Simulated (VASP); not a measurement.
**YAlNi: structure and properties in VASP**

What structure and properties does SCAN give YAlNi, and how near are they to the measured ones? The steps: full relaxation (SCAN), density, ELF and potential (SCAN), band structure (SCAN), density of states (SCAN), volume scan with SCAN and fit for SCAN. The start is a computed cell from the Materials Project.

Program: VASP 6.6.1. Level of theory: SCAN, spin-polarised from a ferromagnetic start; plane waves and PAW (Y_sv, Al, Ni). Results are calculated unless marked as measured.

**What experiment says.**

For YNiAl, hexagonal ZrNiAl type (arc-melted nonmagnetic reference, 300 K), “Influence of Anomalous Changes in the Crystal Structure on the Transport Properties of YbNi1−xCuxAl Series of Alloys” (2022, pmc:8911309) gives, by powder XRD, Rietveld: lattice constant a 7.0451 ± 0.0005 Å; lattice constant c 3.845 ± 0.0003 Å.

Report form: the programs' logs are mostly left out.

## (1) The structure

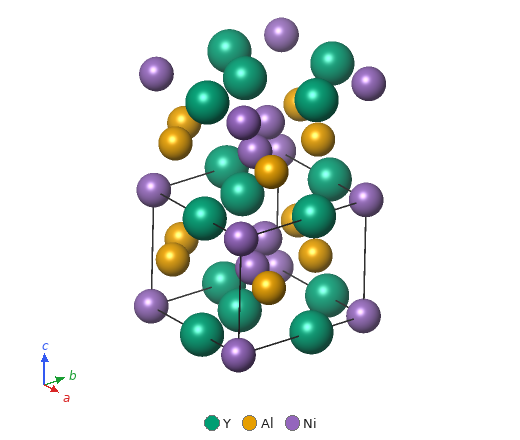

The starting structure, seen slightly off an axis (yttrium teal, aluminium orange, nickel purple). 1×1×2 cells are drawn. Some periodic images of atoms are drawn too.

## (2) Full relaxation (SCAN)

The start need not lie at this functional's minimum. ISIF = 3 frees volume, shape and positions, and EDIFFG sets the threshold on forces and stress at which the search stops. SCAN adds the kinetic-energy density; it is numerically more delicate than r2SCAN.

Contents of INCAR:

```
SYSTEM = YAlNi
PREC = Accurate
ENCUT = 400
EDIFF = 1E-06
NELM = 100
ISMEAR = 1
SIGMA = 0.2
LREAL = .FALSE.
ALGO = Normal
METAGGA = SCAN
LASPH = .TRUE.
NBANDS = 51
ISPIN = 2
MAGMOM = 0 0 0 0 0 0 1 1 1
LMAXMIX = 4
LORBIT = 11
LWAVE = .FALSE.
LCHARG = .FALSE.
KPAR = 8
IBRION = 2
NSW = 60
ISIF = 3
EDIFFG = -0.01
```

Contents of POSCAR:

```
YAlNi
1.0
    6.9379733548      0.0000000000      0.0000000000
   -3.4689866774      6.0084611760      0.0000000000
    0.0000000000      0.0000000000      3.8878894400
Y Al Ni
3 3 3
Direct
    0.0000000000      0.5830395100      0.0000000000
    0.5830395100      0.0000000000      0.0000000000
    0.4169604900      0.4169604900      0.0000000000
    0.2325446600      0.0000000000      0.5000000000
    0.7674553400      0.7674553400      0.5000000000
    0.0000000000      0.2325446600      0.5000000000
    0.6666666700      0.3333333300      0.5000000000
    0.0000000000      0.0000000000      0.0000000000
    0.3333333300      0.6666666700      0.5000000000
```

Contents of KPOINTS:

```
Automatic mesh
0
Gamma
4 4 6
0 0 0
```

Potentials, in the order of the species: Y_sv, Al and Ni (PBE family, release 64).

On the command line:

```console
$ mpirun -np 8 vasp_std
```

Run time: 12 min. Hardware: 8 MPI ranks of AMD EPYC 9R45, shared host; peak memory 3.4 GiB; 88 min of CPU time.

The moments of the start collapse, so the state is non-magnetic; other starts or orders were not tried. The k-mesh is coarse for a metal. The PAW data sets were made with PBE, which is usual practice but a small mismatch for other functionals. The run keeps the 12 symmetry operations of its start, so it cannot find a distortion of lower symmetry.

The steps of the relaxation:

```csv
step,energy less that of the first step (eV),largest force (eV/Å),pressure (GPa),volume (Å³)
1,0.0000,0.1212,-1.05,162.07
2,-0.0102,0.0651,0.82,159.31
3,-0.0110,0.0779,0.43,159.92
4,-0.0110,0.0806,0.34,160.05
5,-0.0141,0.0107,0.09,160.33
6,-0.0143,0.0271,0.00,160.45
7,-0.0143,0.0282,0.00,160.46
8,-0.0146,0.0165,-0.01,160.48
9,-0.0147,0.0143,-0.01,160.48
10,-0.0148,0.0092,-0.01,160.49
```

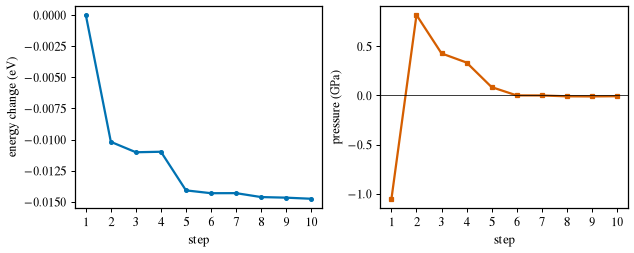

Energy and pressure along the relaxation.

```csv
"conventional cell, symmetrised",before,after,change
a (Å),6.938,6.951,+0.2 %
b (Å),6.938,6.951,+0.2 %
c (Å),3.888,3.835,-1.4 %
volume (Å³/atom),18.01,17.83,-1.0 %
```

The relaxed structure:

```xyz
9
Lattice="6.9515 0.0000 0.0000 -3.4757 6.0202 0.0000 0.0000 0.0000 3.8350" Properties=species:S:1:pos:R:3 pbc="T T T"
Y    -2.0256    3.5085    0.0000
Y     4.0513    0.0000    0.0000
Y     1.4501    2.5117    0.0000
Al    1.6261    0.0000    1.9175
Al    2.6627    4.6120    1.9175
Al   -0.8130    1.4082    1.9175
Ni    3.4757    2.0067    1.9175
Ni    0.0000    0.0000    0.0000
Ni    0.0000    4.0134    1.9175
```

This step gave:

- electrons: 72
- bands: 51
- irreducible k points: 16
- symmetry operations: 12
- free energy (TOTEN): -160.8717 eV
- energy at zero smearing: -160.8660 eV
- Fermi energy: 6.111 eV
- pressure: -0.007261 GPa
- moment of the cell, from the last line of the log: -0.0238 μB
- metallic: yes
- SCF cycles over all ionic steps: 120

Spin moment in the PAW sphere by atom:

```csv
atom,spin moment in the PAW sphere (μB)
Y1,-0.0020
Y2,-0.0020
Y3,-0.0020
Al4,0.0000
Al5,0.0000
Al6,0.0000
Ni7,-0.0020
Ni8,-0.0060
Ni9,-0.0020
```

It ends with a largest force of 0.009 eV/Å and a pressure of -0.01 GPa.

## (3) Density, ELF and potential (SCAN)

A single point on the relaxed cell gives a clean self-consistent state, with density, ELF and potential written out.

Edit INCAR of step 2 so:

```diff
@@ -17,7 +17,5 @@
 LWAVE = .FALSE.
-LCHARG = .FALSE.
-KPAR = 8
-IBRION = 2
-NSW = 60
-ISIF = 3
-EDIFFG = -0.01
+LCHARG = .TRUE.
+ISIF = 2
+LELF = .TRUE.
+LVHAR = .TRUE.
```

Contents of POSCAR:

```
YAlNi
1.0
    6.9514877421      0.0000000000      0.0000000000
   -3.4757438711      6.0201649788      0.0000000000
    0.0000000000      0.0000000000      3.8350348198
Y Al Ni
3 3 3
Direct
    0.0000000000      0.5827912795      0.0000000000
    0.5827912795      0.0000000000      0.0000000000
    0.4172087205      0.4172087205      0.0000000000
    0.2339160133      0.0000000000      0.5000000000
    0.7660839867      0.7660839867      0.5000000000
    0.0000000000      0.2339160133      0.5000000000
    0.6666666700      0.3333333300      0.5000000000
    0.0000000000      0.0000000000      0.0000000000
    0.3333333300      0.6666666700      0.5000000000
```

KPOINTS is that of step 2.

On the command line:

```console
$ mpirun -np 8 vasp_std
```

It took 2 min on 8 MPI ranks; peak memory 1.3 GiB.

With spin, VASP writes an ELF for each channel.

Numbers from this step:

* electronic steps: 25
* bands: 56
* free energy (TOTEN): -160.8697 eV
* energy at zero smearing: -160.8640 eV
* pressure: -0.01597 GPa
* moment of the cell, from the last line of the log: 0 μB

Valence electrons inside each PAW sphere by angular momentum. Sphere charges, by row:

```csv
atom,s (e),p (e),d (e),f (e),tot (e)
Y1,2.228,6.41,1.008,0.041,9.686
Y2,2.228,6.41,1.008,0.041,9.686
Y3,2.228,6.41,1.008,0.041,9.686
Al4,0.432,0.399,0,0,0.831
Al5,0.432,0.399,0,0,0.831
Al6,0.432,0.399,0,0,0.831
Ni7,0.595,0.377,8.387,0,9.36
Ni8,0.567,0.517,8.402,0,9.486
Ni9,0.595,0.377,8.387,0,9.36
```

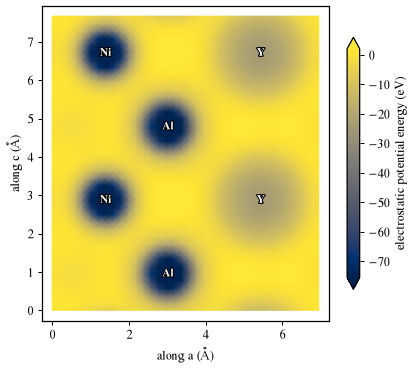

Electrostatic potential energy in the ac plane at fractional y = 0.000, with atoms of Y and Al and Ni within 0.2 Å of it. With pseudopotentials it is smooth inside the atoms' cores, unlike the true potential. The map starts off the cell's origin, so that atoms lie inside it.

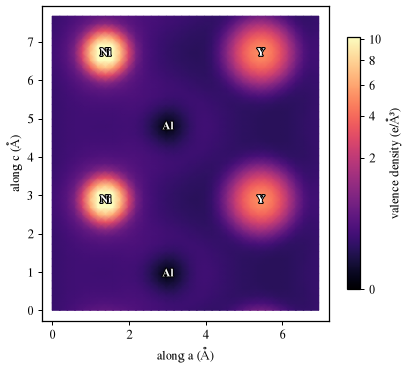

Valence density in the ac plane at fractional y = 0.000, with atoms of Y and Al and Ni within 0.2 Å of it. It is the smooth field of the valence electrons, not physical close to the nuclei. The map starts off the cell's origin, so that atoms lie inside it. The colour scale is stretched toward low values.

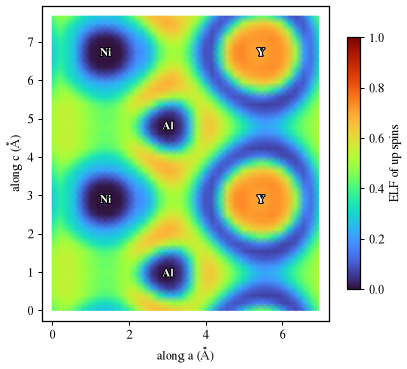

ELF of up spins in the ac plane at fractional y = 0.000, with atoms of Y and Al and Ni within 0.2 Å of it. It is the smooth field of the valence electrons, not physical close to the nuclei. The map starts off the cell's origin, so that atoms lie inside it.

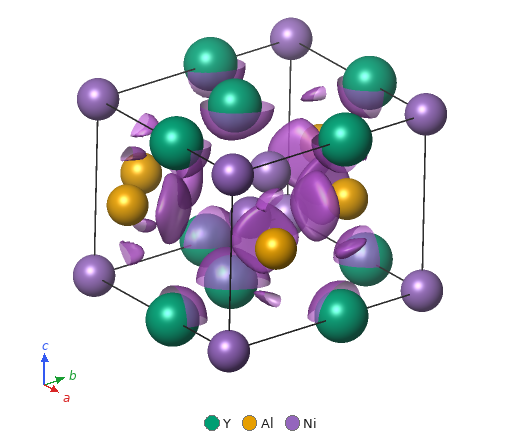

Surface of ELF of up spins = 0.66.

In this run the pressure is -0.02 GPa, small enough to go on.

## (4) Band structure (SCAN)

The mesh alone shows little of the dispersion and can miss band extrema, so KPOINTS_OPT adds a path through the symmetry points after the self-consistent cycle.

Edit INCAR of step 3 so:

```diff
@@ -11,3 +11,3 @@
 LASPH = .TRUE.
-NBANDS = 51
+NBANDS = 64
 ISPIN = 2
@@ -17,5 +17,3 @@
 LWAVE = .FALSE.
-LCHARG = .TRUE.
-ISIF = 2
-LELF = .TRUE.
-LVHAR = .TRUE.
+LCHARG = .FALSE.
+KPAR = 8
```

POSCAR is that of step 3.

KPOINTS is that of step 3.

Contents of KPOINTS_OPT:

```
Line mode
12
Line-mode
Reciprocal
  0.00000000   0.00000000   0.00000000 GAMMA
  0.50000000   0.00000000   0.00000000 M

  0.50000000   0.00000000   0.00000000 M
  0.33333333   0.33333333   0.00000000 K

  0.33333333   0.33333333   0.00000000 K
  0.00000000   0.00000000   0.00000000 GAMMA

  0.00000000   0.00000000   0.00000000 GAMMA
  0.00000000   0.00000000   0.50000000 A

  0.00000000   0.00000000   0.50000000 A
  0.50000000   0.00000000   0.50000000 L

  0.50000000   0.00000000   0.50000000 L
  0.33333333   0.33333333   0.50000000 H

  0.33333333   0.33333333   0.50000000 H
  0.00000000   0.00000000   0.50000000 A

  0.50000000   0.00000000   0.50000000 L
  0.50000000   0.00000000   0.00000000 M

  0.33333333   0.33333333   0.00000000 K
  0.33333333   0.33333333   0.50000000 H
```

On the command line:

```console
$ mpirun -np 8 vasp_std
```

The job ended after 6.1 min (8 MPI ranks; peak memory 4.3 GiB).

Numbers from this step:

- electronic steps: 22
- bands: 64
- Fermi energy: 6.110 eV
- pressure: 0.1072 GPa

Both spin channels agree. The electronic bands at the labelled points (eV, zero at the Fermi level; # counts the bands kept):

```csv
point,#21,#22,#23,#24,#25,#26,#27,#28
Γ,-1.40,-1.40,0.91,0.91,1.17,1.17,1.20,2.15
M,-0.73,-0.05,0.10,0.35,0.35,1.05,1.20,1.44
K,-1.36,0.32,0.32,0.32,0.38,1.26,1.26,1.32
Γ,-1.40,-1.40,0.91,0.91,1.17,1.17,1.20,2.15
A,-1.44,-1.44,-0.51,-0.51,-0.29,-0.29,0.77,1.85
L,-1.16,-0.97,-0.75,-0.73,-0.52,-0.36,0.04,1.72
H,-1.48,-0.92,-0.92,-0.80,-0.38,-0.38,0.42,1.57
A,-1.44,-1.44,-0.51,-0.51,-0.29,-0.29,0.77,1.85
jump to L,-1.16,-0.97,-0.75,-0.73,-0.52,-0.36,0.04,1.72
M,-0.73,-0.05,0.10,0.35,0.35,1.05,1.20,1.44
jump to K,-1.36,0.32,0.32,0.32,0.38,1.26,1.26,1.32
H,-1.48,-0.92,-0.92,-0.80,-0.38,-0.38,0.42,1.57
```

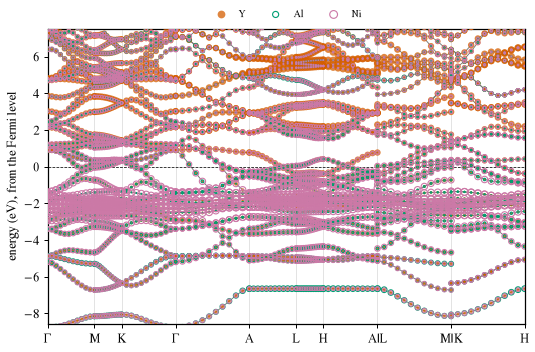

Electronic bands along the path; dots are coloured as in the legend, and their area grows with the weight.

There is no gap at this level.

Of the bands kept, 6 cross the Fermi level on this path.

## (5) Density of states (SCAN)

A density of states needs more k-points than a total energy; ISMEAR = -5 takes tetrahedra, and LORBIT projects the states on the PAW spheres. The mesh is finer than in the run before.

Edit INCAR of step 4 so:

```diff
@@ -5,3 +5,3 @@
 NELM = 100
-ISMEAR = 1
+ISMEAR = -5
 SIGMA = 0.2
@@ -19 +19,2 @@
 KPAR = 8
+NEDOS = 2001
```

POSCAR is that of step 4.

Contents of KPOINTS:

```
Automatic mesh
0
Gamma
6 6 9
0 0 0
```

On the command line:

```console
$ mpirun -np 8 vasp_std
```

Wall time 6.1 min (8 MPI ranks); peak memory 4.5 GiB; 45 min of CPU time.

With tetrahedra the forces and stress of a metal are not exact derivatives of the energy.

This step gave:

| Property | Result |
| --- | --- |
| electronic steps | 26 |
| irreducible k points | 35 |
| free energy (TOTEN) | -160.8610 eV |
| Fermi energy | 6.071 eV |
| pressure | -0.09015 GPa |
| DOS at the Fermi level | 6.519 states/eV/cell |

The density of states has structure finer than the step of the table below, so its rows give means over 1 eV, whole bins alone (the curve runs from -12.0 to 1.44 eV). Peaks (eV: height): total -4.9: 5.36, -2.8: 14.2, -2.0: 35.0, -1.8: 36.6; Ni d -1.8: 31.4; Y d -2.2: 1.56, -0.4: 1.18, 0.3: 1.45, 1.1: 1.73; Y p -2.2: 0.621, -1.8: 0.619, -0.1: 0.673, 0.3: 0.643; Ni p -1.5: 0.397, -0.4: 0.616, 0.3: 0.778, 1.1: 0.405.

States under -12.0 eV and over 1.4 eV are left out; both spin channels agree and are summed. Density of states against energy, zero at the Fermi level; means over each step; 7 of 9 lines; values in states/eV/cell:

```csv
energy (eV),total,Ni d,Y d,Y p,Ni p,Al p,Ni s
-10,0,0,0,0,0,0,0
-9,0.0540,5.0e-4,1.9e-4,6.2e-4,1.8e-4,4.7e-4,0.00854
-8,1.08,0.0139,0.00766,0.0338,0.0163,0.0168,0.152
-7,0.918,0.0101,0.0222,0.0348,0.0496,0.0162,0.0635
-6,1.38,0.0394,0.0286,0.0786,0.0391,0.0286,0.162
-5,2.76,0.239,0.170,0.162,0.0872,0.0489,0.202
-4,2.75,0.309,0.210,0.165,0.0634,0.158,0.449
-3,7.53,3.33,0.628,0.308,0.139,0.312,0.332
-2,22.4,17.7,0.895,0.420,0.198,0.217,0.209
-1,5.90,2.85,0.521,0.276,0.366,0.210,0.120
0,6.27,1.35,1.19,0.517,0.644,0.345,0.0452
```

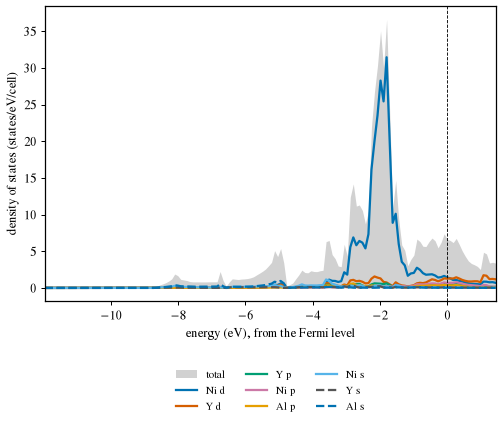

Density of states, plotted against energy.

The finer mesh and the other smearing move the Fermi level by -0.04 eV from the 4×4×6 run, a small shift, which tests the Fermi level alone. Of the states within 0.3 eV of the Fermi level, the largest shares in the PAW spheres are Ni d 21 %, Y d 19 % and Ni p 10 %. The rest lies in smaller channels or between the spheres.

## (6) Volume scan with SCAN, volume scale 0.94

An equation of state needs energies on both sides of the minimum, all on one mesh and cutoff.

Edit INCAR of step 5 so:

```diff
@@ -5,3 +5,3 @@
 NELM = 100
-ISMEAR = -5
+ISMEAR = 1
 SIGMA = 0.2
@@ -11,3 +11,3 @@
 LASPH = .TRUE.
-NBANDS = 64
+NBANDS = 51
 ISPIN = 2
@@ -19,2 +19,2 @@
 KPAR = 8
-NEDOS = 2001
+ISIF = 2
```

Edit POSCAR of step 5 so:

```diff
@@ -2,5 +2,5 @@
 1.0
-    6.9514877421      0.0000000000      0.0000000000
-   -3.4757438711      6.0201649788      0.0000000000
-    0.0000000000      0.0000000000      3.8350348198
+    6.8095808271      0.0000000000      0.0000000000
+   -3.4047904136      5.8972699854      0.0000000000
+    0.0000000000      0.0000000000      3.7567468359
 Y Al Ni
```

Contents of KPOINTS:

```
Automatic mesh
0
Gamma
4 4 6
0 0 0
```

On the command line:

```console
$ mpirun -np 8 vasp_std
```

Elapsed: 2.1 min, on 8 MPI ranks; peak memory 3.1 GiB; 15 min of CPU time.

The scan keeps the cell's shape and the fractional positions fixed.

Numbers from this step:

```yaml
electronic_steps: 20
bands: 51
irreducible_k_points: 16
free_energy_toten: -160.6529 eV
energy_at_zero_smearing: -160.6453 eV
fermi_energy: 6.641 eV
pressure: 7.373 GPa
```

Force by atom:

```csv
atom,x (eV/Å),y (eV/Å),z (eV/Å),size
Y1,0.027,-0.047,0.000,0.055
Y2,-0.055,0.000,0.000,0.055
Y3,0.027,0.047,0.000,0.055
Al4,0.104,0.000,0.000,0.104
Al5,-0.052,-0.090,0.000,0.104
Al6,-0.052,0.090,0.000,0.104
Ni7,0.000,0.000,0.000,0.000
Ni8,0.000,0.000,0.000,0.000
Ni9,0.000,0.000,0.000,0.000
```

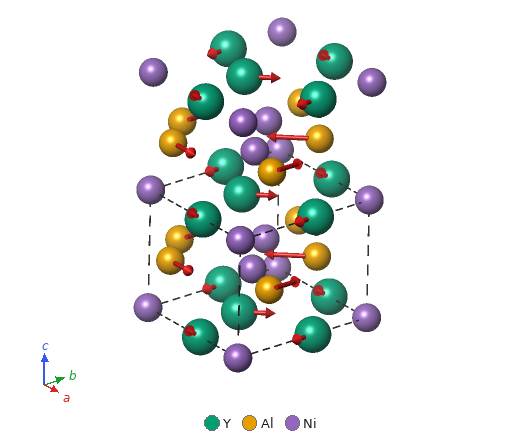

Force as arrows, the longest 0.104 eV/Å. 1×1×2 cells are drawn. Some periodic images of atoms are drawn too.

The pressure here is 7.37 GPa.

## (7) Volume scan with SCAN, volume scale 0.96

INCAR is that of step 6.

Edit POSCAR of step 6 so:

```diff
@@ -2,5 +2,5 @@
 1.0
-    6.8095808271      0.0000000000      0.0000000000
-   -3.4047904136      5.8972699854      0.0000000000
-    0.0000000000      0.0000000000      3.7567468359
+    6.8575372017      0.0000000000      0.0000000000
+   -3.4287686009      5.9388014241      0.0000000000
+    0.0000000000      0.0000000000      3.7832036712
 Y Al Ni
```

KPOINTS is that of step 6.

On the command line:

```console
$ mpirun -np 8 vasp_std
```

Run time: 2.6 min. Hardware: 8 MPI ranks; peak memory 3.1 GiB; 18 min of CPU time.

Numbers from this step:

- electronic steps: 26
- free energy (TOTEN): -160.7742 eV
- energy at zero smearing: -160.7673 eV
- Fermi energy: 6.457 eV
- pressure: 4.706 GPa
- moment of the cell, from the last line of the log: 0.0097 μB

Force by atom:

```csv
atom,x (eV/Å),y (eV/Å),z (eV/Å),size
Y1,0.0172,-0.0299,0.0000,0.0345
Y2,-0.0345,0.0000,0.0000,0.0345
Y3,0.0172,0.0299,0.0000,0.0345
Al4,0.0637,0.0000,0.0000,0.0637
Al5,-0.0318,-0.0552,0.0000,0.0637
Al6,-0.0318,0.0552,0.0000,0.0637
Ni7,0.0000,0.0000,0.0000,0.0000
Ni8,0.0000,0.0000,0.0000,0.0000
Ni9,0.0000,0.0000,0.0000,0.0000
```

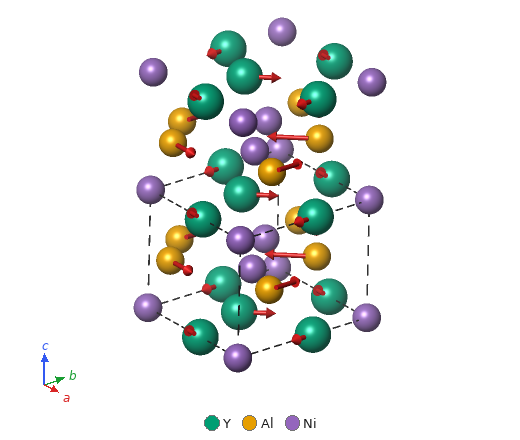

Force as arrows, the longest 0.0637 eV/Å. 1×1×2 cells are drawn. Some periodic images of atoms are drawn too.

The pressure falls from 7.37 to 4.71 GPa.

## (8) Volume scan with SCAN, volume scale 0.98

INCAR is that of step 7.

Edit POSCAR of step 7 so:

```diff
@@ -2,5 +2,5 @@
 1.0
-    6.8575372017      0.0000000000      0.0000000000
-   -3.4287686009      5.9388014241      0.0000000000
-    0.0000000000      0.0000000000      3.7832036712
+    6.9048320562      0.0000000000      0.0000000000
+   -3.4524160281      5.9797599696      0.0000000000
+    0.0000000000      0.0000000000      3.8092955555
 Y Al Ni
```

KPOINTS is that of step 7.

On the command line:

```console
$ mpirun -np 8 vasp_std
```

It took 2.5 min on 8 MPI ranks; peak memory 3.2 GiB; 17 min of CPU time.

The pressure falls from 4.71 to 2.28 GPa.

The run ends at a pressure of 2.28 GPa, with forces up to 0.026 eV/Å.

## (9) Volume scan with SCAN, volume scale 1

INCAR is that of step 8.

Edit POSCAR of step 8 so:

```diff
@@ -2,5 +2,5 @@
 1.0
-    6.9048320562      0.0000000000      0.0000000000
-   -3.4524160281      5.9797599696      0.0000000000
-    0.0000000000      0.0000000000      3.8092955555
+    6.9514877421      0.0000000000      0.0000000000
+   -3.4757438711      6.0201649788      0.0000000000
+    0.0000000000      0.0000000000      3.8350348198
 Y Al Ni
```

KPOINTS is that of step 8.

On the command line:

```console
$ mpirun -np 8 vasp_std
```

Wall time 2.4 min (8 MPI ranks); peak memory 3.2 GiB; 17 min of CPU time.

The pressure falls from 2.28 to -0.01 GPa.

The run ends at a pressure of -0.01 GPa, with forces up to 0.0096 eV/Å.

[end of part 1 of 2]

[Lines on the potential files, build, host, timing and source positions are cut from VASP's logs without a mark.]

[Logs are printed without paths, hosts, clocks, repeated set-up lines and the standing remarks that a program may print on its own settings, such as how far it seeks lower states.]

[Hosts, paths, dates, database ids (printed as entryN), source tags and the programs' standing remarks are cut or masked in the printed files.]

[A measured line is paired with the nearest computed mode of its activity, which favours agreement.]

[In band tables of VASP the shares of atoms and orbitals are scaled to a sum of 1 inside the atoms' spheres.]
